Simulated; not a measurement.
**Single-point calculation, with input and output: GaPt3**

System: GaPt3 (8 atoms in the cell).
Method: DFT PBE, scalar-relativistic, plane waves, PAW, no spin polarisation.

The structure derives from a Materials Project entry. Figures and captions count atoms from 1; the log counts them from 0 in places.

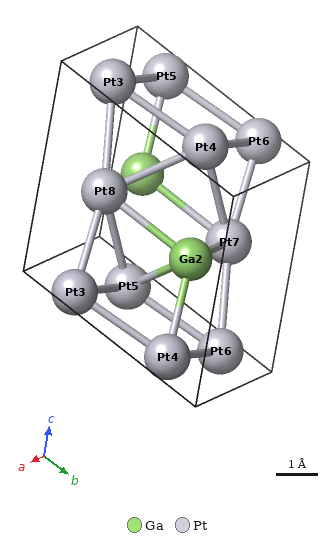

**Figure 1.** The input geometry (ball-and-stick view of the cell of the calculation, seen slightly off an axis; atoms are numbered from 1 in the order of the input). An atom can appear more than once, as a periodic image.

Input file:
```yaml
crystal:
  lattice:
    - [3.8878229119, 3.8919374937, 0.0]
    - [3.8878229119, -3.8919374937, 0.0]
    - [-3.8878229119, 0.0, -3.9669868531]
  atoms:
    - { symbol: Ga, position: [0.24976473, 0.24976473, 0.49952946] }
    - { symbol: Ga, position: [0.75023527, 0.75023527, 0.50047054] }
    - { symbol: Pt, position: [0.7931422, 0.2068578, 0.0] }
    - { symbol: Pt, position: [0.7066586, 0.7066586, 0.0] }
    - { symbol: Pt, position: [0.2933414, 0.2933414, 0.0] }
    - { symbol: Pt, position: [0.2068578, 0.7931422, 0.0] }
    - { symbol: Pt, position: [0.25, 0.75, 0.5] }
    - { symbol: Pt, position: [0.75, 0.25, 0.5] }
basis:
  ecutwfc: 420
  fft_grid_basis: typed
kpoints:
  mp_grid: { grid: [8, 8, 8] }
hamiltonian:
  xc: pbe
  pseudopotentials: { kind: paw }
scf:
  occupations: { method: gaussian, width: 0.05 }
output:
  forces: true
  stress: true
  eigenvalues: true
  bader: true
  write_density: true
  volumetric_format: npy
  elf: true
```

Hardware: 2 threads of Arm Neoverse N1, 98 GiB of memory available, shared host.

Run as:
```bash
dft run input.yaml --threads 2 --pin off --max-ram 4096MiB --backend cpu --events-out ev --progress --plain --runs-dir out
```

What the program printed:
```
Engine: dft, aarch64-unknown-linux-gnu
Pseudopotentials: kind: paw
Pseudopotential: Ga, paw, valence charge 13, recommended cutoff 420 eV (normal), Ga.paw
Pseudopotential: Pt, paw, valence charge 18, recommended cutoff 420 eV (normal), Pt.paw
Functional definition: PBE
  parameter kappa = 0.804
  parameter beta = 0.06672455060314922
  exchange = pbe_x(kappa = kappa, mu = beta*pi^2/3)
  correlation = pbe_c(beta = beta)
Crystal: 8 atoms, lattice volume = 120.050 Å³
Basis set: ecut = 420 eV, 2341 PW (Γ), exchange–correlation on 80×80×80 points (8 copies of the dense FFT grid, shifted against one another)
Bands: 81, of which v1, the nominal top of the filled ones, is band 67 counted from 1 (66 counted from 0)
Symmetry: 8 space group operations
Space group: Fmmm (ITA 69), of the structure as read, at distance tolerance 4.9e-5 Å
k-points: 95 of 512
Non-local potential: Ga, projectors of the file, l = 0: 2, l = 1: 2, l = 2: 3, l = 3: 1
Non-local potential: Pt, projectors of the file, l = 0: 3, l = 1: 2, l = 2: 2, l = 3: 1
PAW form: soft (Blöchl's): semilocal exchange-correlation on the pseudo side does not see the compensation charge
PAW one-centre angular grid: Ga, 590 points (default); XC on 64 Gauss nodes
PAW one-centre angular grid: Pt, 590 points (default); XC on 64 Gauss nodes
Initial density: superposition of atomic densities (neutral atoms: chi_scale 0, normalization atom), corrected by the library's trained network
Initial wavefunctions: pseudopotential atomic-orbital guess
Functional: x = pbe(κ = 0.804, μ = 0.2195149727645171), c = pbe(β = 0.06672455060314922)
SCF iter   1: F=—  HF=-82707.637451 eV  |F-HF|=—  |Δ(HF+E_count)|=         —  Δρ=6.88e-3  dr2=4.63e-2  ethr=1.77e-3  ⟨swp⟩=5.5  Hψ=25360  notcnv=0  defer=359
preconditioner: auto → Kerker (q_TF=auto, 2.779 Å⁻¹)  [metal: Δε(μ)=0.015 eV  Ē_g=11.471 eV  σ=0.050 eV  W_gap=0.16  n_scr=50 (ndim 8)  ℏωp=31.4 eV  f_vac=0.000  D(μ)=3.49/eV (n_scr^D=26)]
SCF iter   2: F=—  HF=-82707.638131 eV  |F-HF|=—  |Δ(HF+E_count)|=   6.80e-4  Δρ=3.67e-3  dr2=1.40e-2  ethr=3.46e-5  ⟨swp⟩=1.8  Hψ=10496  notcnv=0  defer=452
SCF iter   3: F=—  HF=-82707.637266 eV  |F-HF|=—  |Δ(HF+E_count)|=   8.65e-4  Δρ=6.56e-4  dr2=6.48e-4  ethr=1.05e-5  ⟨swp⟩=2.2  Hψ=10342  notcnv=0  defer=452
SCF iter   4: F=—  HF=-82707.637077 eV  |F-HF|=—  |Δ(HF+E_count)|=   1.89e-4  Δρ=3.44e-4  dr2=1.19e-4  ethr=4.83e-7  ⟨swp⟩=2.0  Hψ=10566  notcnv=0  defer=452
SCF iter   5: F=—  HF=-82707.637022 eV  |F-HF|=—  |Δ(HF+E_count)|=   5.54e-5  Δρ=1.04e-4  dr2=2.08e-5  ethr=8.89e-8  ⟨swp⟩=2.3  Hψ=9968  notcnv=0  defer=452
SCF iter   6: F=—  HF=-82707.637008 eV  |F-HF|=—  |Δ(HF+E_count)|=   1.41e-5  Δρ=2.38e-5  dr2=6.76e-7  ethr=1.55e-8  ⟨swp⟩=2.0  Hψ=10862  notcnv=0  defer=452
SCF iter   7: F=-82707.637007 eV  HF=-82707.637007 eV  |F-HF|=1.35e-8  |Δ(HF+E_count)|=   7.48e-8  Δρ=4.75e-6  dr2=2.93e-8  ethr=7.46e-11  ⟨swp⟩=8.2  Hψ=34780  notcnv=0
SCF 1 converged in 7 iterations: F = -82707.637007 eV  dr2 = 2.93e-8
  greatest PAW one-centre occupation: 1.000 electrons in one spin orbital (limit 2), on the Pt atom at site 5 (counted from 0), in its partial waves of l = 0
SCF converged after 7 iterations
Free energy (F): -82707.637007 eV
Harris-Foulkes:  -82707.637007 eV  (|F-HF|=1.35e-8)
Internal energy: -82707.632323 eV  (E = F + TS)
E sigma→0 (E₀):  -82707.634665 eV
Entropy (-TS):   -0.004685 eV (-0.586 meV/atom)
Fermi energy:    20.670383 eV
--- Per-component energies (eV) ---
  E_band       = -833.158761
  E_kinetic    = 4065.742948
  E_local      = -12218.776085  (includes V_loc(G=0)·N_el)
  E_nonlocal   = 2050.803146
  E_hartree    = 4884.485614
  E_xc         = -1712.492041
  E_vxc        = -1938.231746  (∫ρ·V_xc dr)
  E_paw        = -60706.633210  (= ΣΔE_a)
  E_vpaw       = -2561.655917  (= ΣTr[D̂ρ^β])
  E_aug_tail   = 0.000939  (compensation charges beyond the density's cutoff)
  E_ewald      = -19070.763634
  E_smearing   = -0.004685  (= −TS)
  E_closure    = -0.000000  (closes the sum)
  Σ components = -82707.637007   (vs F -82707.637007, Δ=0.00e0)
--- Forces (eV/Å), atoms counted from 1 ---
  atom   1  Ga     0.00000000     0.00000000    -0.00318551
  atom   2  Ga     0.00000000     0.00000000     0.00318551
  atom   3  Pt     0.00000000    -0.08022790     0.00000000
  atom   4  Pt     0.08624066     0.00000000     0.00000000
  atom   5  Pt    -0.08624066     0.00000000     0.00000000
  atom   6  Pt     0.00000000     0.08022790     0.00000000
  atom   7  Pt     0.00000000     0.00000000    -0.00000000
  atom   8  Pt     0.00000000     0.00000000     0.00000000
  max |Σ_I F_I| component: 2.78e-17 eV/Å
--- Stress (GPa, compression-positive) ---
        5.230633       0.000000       0.000000
        0.000000       5.180631       0.000000
        0.000000       0.000000       5.713733
  P = ⅓ Tr σ = 5.3750 GPa (53.750 kbar)
--- Band table (eV; the first three rows and the last of 95) ---
  k-point 0: bands = ["-77.6146", "-77.6002", "-77.6000", "-77.5906", "-77.5644", "-77.5607", "-32.0644", "-32.0095", "-31.9705", "-31.9695", "-31.9685", "-31.9679", "-31.9437", "-31.8621", "-31.7811", "-31.7810", "-31.7146", "-31.7125", "-31.7119", "-31.7051", "-31.7027", "-31.6953", "-31.6807", "-31.6801", "5.9404", "5.9459", "5.9491", "5.9492", "5.9522", "5.9654", "5.9720", "5.9722", "6.0189", "6.0317", "9.7568", "12.2934", "13.7976", "14.6441", "14.6773", "14.6784", "15.2463", "15.2481", "15.2798", "15.4337", "15.7648", "16.7718", "16.7814", "17.2102", "18.1727", "18.3003", "18.3078", "18.3140", "18.3151", "18.3170", "18.4261", "18.4754", "18.6611", "18.6712", "18.7652", "19.0780", "19.4111", "19.7620", "19.9480", "19.9501", "20.3177", "20.4356", "20.9116", "21.2596", "21.2663", "22.0733", "22.1009", "22.1228", "22.7889", "24.9327", "25.0528", "25.2752", "25.2801", "27.6461", "28.2082", "30.3298", "30.3398"]
  k-point 1: bands = ["-77.6140", "-77.6002", "-77.6000", "-77.5906", "-77.5644", "-77.5612", "-32.0526", "-31.9997", "-31.9710", "-31.9702", "-31.9538", "-31.9530", "-31.9438", "-31.8623", "-31.7833", "-31.7832", "-31.7204", "-31.7199", "-31.7196", "-31.7146", "-31.7072", "-31.6991", "-31.6847", "-31.6841", "5.9422", "5.9504", "5.9554", "5.9555", "5.9586", "5.9657", "5.9750", "5.9752", "6.0155", "6.0324", "9.9422", "12.3624", "13.8996", "14.6732", "14.6740", "14.7534", "15.2014", "15.3182", "15.3193", "15.6101", "15.7884", "16.7397", "16.7474", "17.3138", "17.4562", "17.7641", "17.7644", "18.1368", "18.1382", "18.1791", "18.1920", "18.3274", "18.7768", "18.8398", "18.8455", "19.4354", "19.5073", "19.5515", "20.2000", "20.2693", "20.3361", "20.3401", "20.3561", "20.9402", "20.9438", "21.7324", "22.6736", "22.6943", "23.2049", "25.2051", "25.5182", "25.5232", "25.8242", "28.0814", "28.1716", "30.2340", "30.2468"]
  k-point 2: bands = ["-77.6127", "-77.6002", "-77.6000", "-77.5906", "-77.5644", "-77.5625", "-32.0201", "-31.9723", "-31.9593", "-31.9585", "-31.9439", "-31.9274", "-31.9266", "-31.8630", "-31.7903", "-31.7902", "-31.7509", "-31.7410", "-31.7407", "-31.7400", "-31.7146", "-31.6979", "-31.6953", "-31.6949", "5.9465", "5.9611", "5.9664", "5.9709", "5.9709", "5.9742", "5.9824", "5.9825", "6.0073", "6.0337", "10.4837", "12.5672", "14.0509", "14.6554", "14.6556", "15.0033", "15.0719", "15.4661", "15.4669", "15.8619", "16.0614", "16.4673", "16.6248", "16.6284", "17.4720", "17.4758", "17.5454", "17.5737", "17.6108", "17.6118", "17.8657", "18.1385", "18.7305", "18.7975", "18.8007", "18.9706", "19.2662", "19.3451", "19.6945", "19.9488", "19.9532", "20.0661", "20.1143", "21.3186", "21.5530", "21.5536", "23.6315", "23.6504", "24.2998", "25.2495", "26.3503", "26.3544", "27.5241", "28.0777", "29.1804", "29.7000", "29.7175"]
  k-point 94: bands = ["-77.6027", "-77.6007", "-77.6006", "-77.6000", "-77.5644", "-77.5620", "-31.9732", "-31.9577", "-31.9534", "-31.9154", "-31.8843", "-31.8842", "-31.8641", "-31.8427", "-31.8313", "-31.8253", "-31.7964", "-31.7905", "-31.7831", "-31.7730", "-31.7356", "-31.7118", "-31.7114", "-31.6994", "5.9583", "5.9781", "5.9790", "5.9906", "5.9930", "5.9937", "5.9937", "5.9950", "6.0014", "6.0350", "12.1157", "12.9817", "13.2069", "14.2764", "14.3757", "14.8519", "15.3155", "15.5551", "15.5998", "15.7825", "16.2202", "16.4157", "16.4648", "16.4917", "16.8160", "16.8290", "17.4499", "17.6193", "17.6230", "17.6960", "17.7446", "17.9307", "18.0647", "18.1575", "18.4003", "18.6466", "18.6469", "18.9735", "19.1780", "19.7876", "19.8114", "19.9902", "20.0333", "21.1514", "22.0229", "22.1391", "24.0731", "25.7217", "26.6136", "26.8164", "26.9474", "27.7726", "28.2713", "28.5587", "28.8120", "29.5748", "29.7967"]
--- Bader charges: 8 sites ---
  site symbol  charge [e]  shift [e]
     0     Ga      0.9503     0.0004
     1     Ga      0.9502     0.0004
     2     Pt     -0.3107     0.0000
     3     Pt     -0.3107     0.0000
     4     Pt     -0.3107     0.0000
     5     Pt     -0.3107     0.0000
     6     Pt     -0.3289     0.0004
     7     Pt     -0.3289     0.0004
  estimated error of the sums over rays = 4.9e-4 e
```

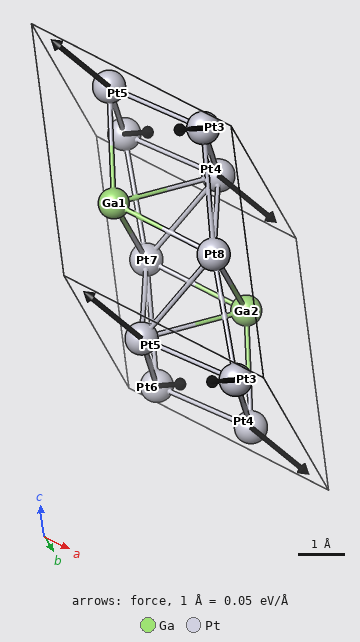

**Figure 2.** Forces on the atoms as black arrows (ball-and-stick view of the cell of the calculation, seen at an oblique angle; atoms are numbered from 1 in the order of the input); the smallest are left out. The largest act on Pt4, Pt5 (0.09 eV/Å); Pt3, Pt6 (0.08 eV/Å). The geometry is not a stationary point of this energy.

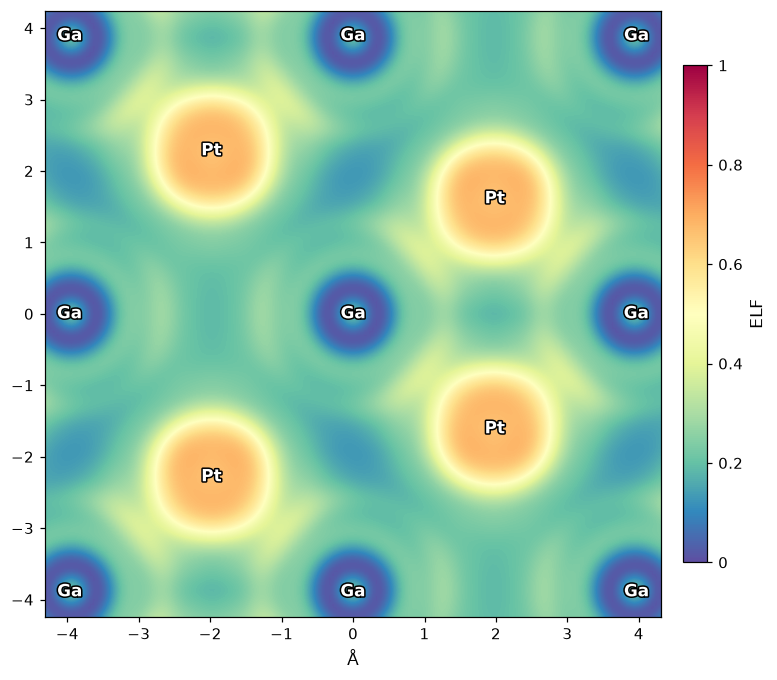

**Figure 3.** ELF on the (11̄0) plane of the conventional cell. Ga–Pt (2.55 Å): the ELF is about 0.40 at the midpoint (no localised pair between them). The strong features right at Pt lie inside the PAW spheres (semicore, d or f shells) and say nothing about bonding. The fields are those of the smooth PAW valence density.

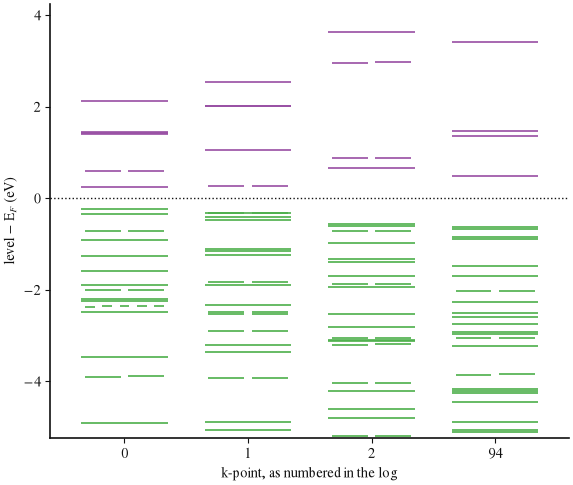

**Figure 4.** Kohn–Sham levels near the Fermi level (dotted) at the few k-points that the log prints; levels within 0.02 eV of each other stand side by side. The system is metallic on the full mesh.

Summary:

- outcome: converged
- space group (tolerance 0.01 Å): Fmmm (69)
- electrons treated: 134
- free energy: −82707.6370 eV
- Fermi energy: 20.670 eV
- gap on the k-point mesh: none (metallic)
- pressure: 5.37 GPa
- largest force (length of the vector): 0.086 eV/Å
- wall time: 1.7 min (CPU time 3.4 min)
- peak memory: 0.86 GiB

Notes:

Spin–orbit coupling is left out, which matters for Pt. The cell is under a pressure of 5.4 GPa at this level, so it is not at its equilibrium volume.
